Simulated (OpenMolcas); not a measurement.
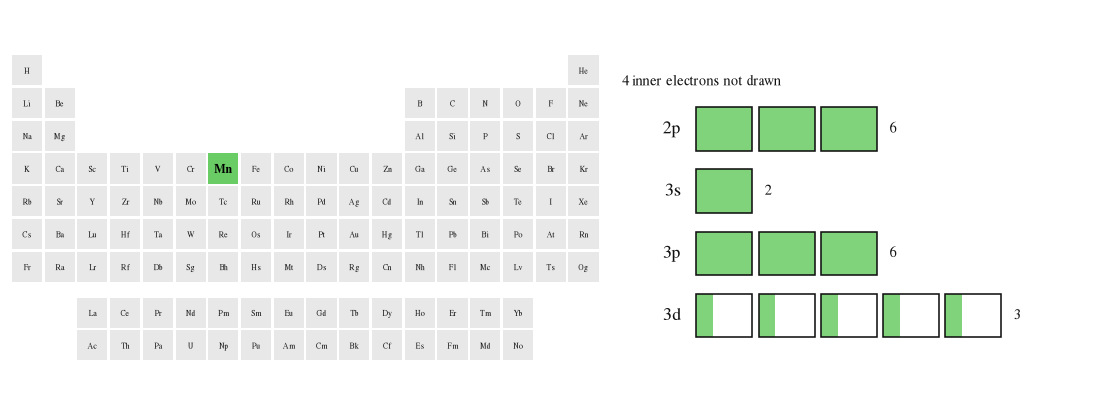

Fig. 1: Left, the place of manganese in the periodic table; right, the outer shells of the leading configuration of the lowest level: a box for each of the 2l + 1 orbitals, shaded by the share of the shell that is filled, with the electron count at the right.

Multiconfigurational calculation for Mn⁴⁺ (part 1 of 2)

Mn⁴⁺, among 6 point charges of −1 e at 1.62 Å, tetragonal octahedron (D4h), axial distortion 0.92, whose field is part of the energies. Computed at this level: state-averaged CASSCF, active space 3 electrons in the shell 3d, basis ANO-RCC-VDZP, DKH2 scalar Hamiltonian, spin-orbit coupling by RASSI with atomic mean-field integrals (OpenMolcas).

### Input file
```
&GATEWAY
Coord
1

Mn 0.0 0.0 0.0
Basis=ANO-RCC-VDZP
Group=XYZ
NoMove
AngMom=0.0 0.0 0.0
AMFI
XField
3 Angstrom 0
1.620000 0.000000 0.000000 -1.000000
0.000000 1.620000 0.000000 -1.000000
0.000000 0.000000 1.490400 -1.000000
&SEWARD
&RASSCF
FileOrb=start.orb
Symmetry=1
Spin=4
nActEl=3 0 0
Inactive=3 6
Ras2=5 0
CIRoot=10 10 1
SDav=10
CIMx=300
Iter=120 100
PrWF=0.3
OrbListing=Nothing
MaxOrb=0
>>> COPY $Project.JobIph JOB001
&RASSCF
FileOrb=start.orb
Symmetry=1
Spin=2
nActEl=3 0 0
Inactive=3 6
Ras2=5 0
CIRoot=40 40 1
SDav=40
CIMx=300
Iter=120 100
PrWF=0.3
OrbListing=Nothing
MaxOrb=0
>>> COPY $Project.JobIph JOB002
&RASSI
NrOfJobIphs=2 10 40
1 2 3 4 5 6 7 8 9 10
1 2 3 4 5 6 7 8 9 10 11 12 13 14 15 16 17 18 19 20 21 22 23 24 25 26 27
28 29 30 31 32 33 34 35 36 37 38 39 40
IphNames
JOB001
JOB002
EJob
SpinOrbit
DIPRint=1.0
SOCoupling=1000.0
Subsets=2
Property=9
'ANGMOM' 1 'ANGMOM' 2 'ANGMOM' 3 'MLTPL  1' 1 'MLTPL  1' 2 'MLTPL  1' 3
'AMFI' 1 'AMFI' 2 'AMFI' 3
SOProperty=3
'ANGMOM' 1 'ANGMOM' 2 'ANGMOM' 3
```

The file start.orb holds starting orbitals from an earlier step. A driver script formed the levels outside the program, from RASSI's spin-orbit matrix and the active-space energies, averaged over the components of each term or state.

Command:
```bash
OMP_NUM_THREADS=1 MOLCAS_MEM=1689 MOLCAS_PROJECT=a pymolcas a.inp > a.log  # once for each step of the input, in one work folder
```

### Output (extracts)
```
--- SEWARD ---
Basis set label: MN.ANO-RCC...5S4P2D1F.

      Electronic valence basis set:
      ------------------
      Associated Effective Charge  25.000000 au
      Associated Actual Charge     25.000000 au
      Nuclear Model: Point charge

      Shell  nPrim  nBasis  Cartesian Spherical Contaminant
         s      21       5        X
         p      15       4        X
         d      10       2                 X
         f       6       1                 X
                  Relativistic Douglas-Kroll-Hess integrals:
                    - DKH order of Hamiltonian: 2
                    - DKH order of Properties : 0
                  Atomic mean-field integrals
--- RASSCF ---
Wave function specifications:
      -----------------------------

      Number of closed shell electrons          18
      Number of electrons in active shells       3
      Max number of holes in RAS1 space          0
      Max nr of electrons in RAS3 space          0
      Number of inactive orbitals                9
      Number of active orbitals                  5
      Number of secondary orbitals              20
      Spin quantum number                      1.5
      State symmetry                             1
Orbital specifications:
      -----------------------

      Symmetry species                           1   2
                                                ag  au
      Frozen orbitals                            0   0
      Inactive orbitals                          3   6
      Active orbitals                            5   0
      RAS1 orbitals                              0   0
      RAS2 orbitals                              5   0
      RAS3 orbitals                              0   0
      Secondary orbitals                         7  13
      Deleted orbitals                           0   0
      Number of basis functions                 15  19
      Number of CSFs                            10
      Number of root(s) required                10
      Iter CI   SX   CI       RASSCF       Energy    max ROT     max BLB   max BLB  Level Ln srch  Step   QN
          iter iter root      energy       change     param      element    value   shift minimum  type update
 Nr of preliminary CI iterations:   1
      Total energies have been shifted. Add                -1000.00 au
        1   1    6    0  -161.19849819    0.00E+00  -2.45E-01*   6  12 2 -6.02E-01*  0.00   0.00    SX    NO
        2   1    6    0  -161.57882532   -3.80E-01*  4.32E-02    4  10 2  2.11E-01*  0.05   0.00    SX    NO
        3   1    6    0  -161.59248830   -1.37E-02*  2.72E-02    6  12 2 -4.22E-02*  0.00   0.00    SX    NO
        4   1    5    0  -161.59424136   -1.75E-03*  1.21E-02    4  10 2  2.31E-02*  0.00   0.00    SX    NO
        5   1    5    0  -161.59460172   -3.60E-04* -3.87E-03    6  12 2 -1.04E-02*  0.00   0.68    QN   YES
        6   1    4    0  -161.59470702   -1.05E-04* -2.49E-04    6  12 2 -1.62E-04*  0.00   1.02    QN   YES
        7   1    4    0  -161.59470706   -4.37E-08*  1.52E-04    6   9 1 -7.12E-05   0.00   0.70    QN   YES
        8   1    3    0  -161.59470708   -1.48E-08* -2.05E-05    4  10 2  1.88E-05   0.00   0.83    QN   YES
        9   1    3    0  -161.59470708   -1.10E-09   1.75E-06    6  12 2 -2.94E-06   0.00   0.92    QN   YES
      Convergence after  9 iterations
       10   1    3    0  -161.59470708   -1.57E-11   1.75E-06    6   9 1 -1.94E-07   0.00   0.92    QN   YES
      Natural orbitals and occupation numbers for root  1
      sym 1:   1.000000   1.000000   0.000000   1.000000  -0.000000
      Natural orbitals and occupation numbers for root  2
      sym 1:  -0.000000   1.000000   0.000000   1.000000   1.000000
      Natural orbitals and occupation numbers for root  3
      sym 1:   1.000000   0.767193   0.232807   0.232807   0.767193
::    RASSCF root number  1 Total energy:  -1161.64457925
::    RASSCF root number  2 Total energy:  -1161.62817319
::    RASSCF root number  3 Total energy:  -1161.62566008
::    RASSCF root number  4 Total energy:  -1161.62566008
::    RASSCF root number  5 Total energy:  -1161.61204332
::    RASSCF root number  6 Total energy:  -1161.61074131
::    RASSCF root number  7 Total energy:  -1161.61074131
::    RASSCF root number  8 Total energy:  -1161.53321135
::    RASSCF root number  9 Total energy:  -1161.53321135
::    RASSCF root number 10 Total energy:  -1161.52304956
--- RASSCF ---
Wave function specifications:
      -----------------------------

      Number of closed shell electrons          18
      Number of electrons in active shells       3
      Max number of holes in RAS1 space          0
      Max nr of electrons in RAS3 space          0
      Number of inactive orbitals                9
      Number of active orbitals                  5
      Number of secondary orbitals              20
      Spin quantum number                      0.5
      State symmetry                             1
Orbital specifications:
      -----------------------

      Symmetry species                           1   2
                                                ag  au
      Frozen orbitals                            0   0
      Inactive orbitals                          3   6
      Active orbitals                            5   0
      RAS1 orbitals                              0   0
      RAS2 orbitals                              5   0
      RAS3 orbitals                              0   0
      Secondary orbitals                         7  13
      Deleted orbitals                           0   0
      Number of basis functions                 15  19
      Number of CSFs                            40
      Number of root(s) required                40
      Iter CI   SX   CI       RASSCF       Energy    max ROT     max BLB   max BLB  Level Ln srch  Step   QN
          iter iter root      energy       change     param      element    value   shift minimum  type update
 Nr of preliminary CI iterations:   1
      Total energies have been shifted. Add                -1000.00 au
        1   1    5    0  -161.46149264    0.00E+00  -1.63E-02    5  12 1 -1.23E-02*  0.00   0.00    SX    NO
        2   1    5    0  -161.46216706   -6.74E-04* -5.28E-03    6  12 2 -1.23E-02*  0.00   0.00    SX    NO
        3   1    5    0  -161.46225125   -8.42E-05*  2.60E-03    6  12 2  4.90E-03*  0.00   0.00    SX    NO
        4   1    5    0  -161.46226870   -1.74E-05*  1.19E-03    6  12 2 -2.31E-03*  0.00   0.00    SX    NO
        5   1    4    0  -161.46227244   -3.74E-06* -3.76E-04    6  12 2  1.07E-03*  0.00   0.68    QN   YES
        6   1    3    0  -161.46227345   -1.01E-06*  7.35E-06    6  10 1 -2.13E-06   0.00   1.00    QN   YES
        7   1    2    0  -161.46227345   -1.57E-11   3.20E-06    6  10 1  1.62E-06   0.00   0.58    QN   YES
      Convergence after  7 iterations
        8   1    2    0  -161.46227345   -1.80E-11   3.20E-06    6  12 2  2.30E-08   0.00   0.58    QN   YES
      Natural orbitals and occupation numbers for root  1
      sym 1:   0.880923   0.880923   0.098114   1.004452   0.135587
      Natural orbitals and occupation numbers for root  2
      sym 1:   0.866417   0.918278   0.117592   0.918278   0.179435
      Natural orbitals and occupation numbers for root  3
      sym 1:   0.768136   0.879732   0.122718   0.879732   0.349681
::    RASSCF root number  1 Total energy:  -1161.54259320
::    RASSCF root number  2 Total energy:  -1161.54170278
::    RASSCF root number  3 Total energy:  -1161.53994252
::    RASSCF root number  4 Total energy:  -1161.53885333
::    RASSCF root number  5 Total energy:  -1161.53885333
::    RASSCF root number  6 Total energy:  -1161.53344379
::    RASSCF root number  7 Total energy:  -1161.52882174
::    RASSCF root number  8 Total energy:  -1161.52781894
::    RASSCF root number  9 Total energy:  -1161.52781894
::    RASSCF root number 10 Total energy:  -1161.51464403
::    RASSCF root number 11 Total energy:  -1161.51464403
::    RASSCF root number 12 Total energy:  -1161.50942031
::    RASSCF root number 13 Total energy:  -1161.50557347
::    RASSCF root number 14 Total energy:  -1161.50375030
::    RASSCF root number 15 Total energy:  -1161.50375030
::    RASSCF root number 16 Total energy:  -1161.50146287
::    RASSCF root number 17 Total energy:  -1161.49732496
::    RASSCF root number 18 Total energy:  -1161.49635214
::    RASSCF root number 19 Total energy:  -1161.49635214
::    RASSCF root number 20 Total energy:  -1161.49422035
::    RASSCF root number 21 Total energy:  -1161.48947921
::    RASSCF root number 22 Total energy:  -1161.48947921
::    RASSCF root number 23 Total energy:  -1161.48945610
::    RASSCF root number 24 Total energy:  -1161.48122598
::    RASSCF root number 25 Total energy:  -1161.48122598
::    RASSCF root number 26 Total energy:  -1161.47664458
::    RASSCF root number 27 Total energy:  -1161.47561985
::    RASSCF root number 28 Total energy:  -1161.46639546
::    RASSCF root number 29 Total energy:  -1161.41269138
::    RASSCF root number 30 Total energy:  -1161.41163700
```

(Continued in part 2.) Outcome of the run: converged.

The OpenMolcas run behind this took 23 s on one thread of AMD EPYC 7B13 (Zen 3). The host was shared, so the time is rough.
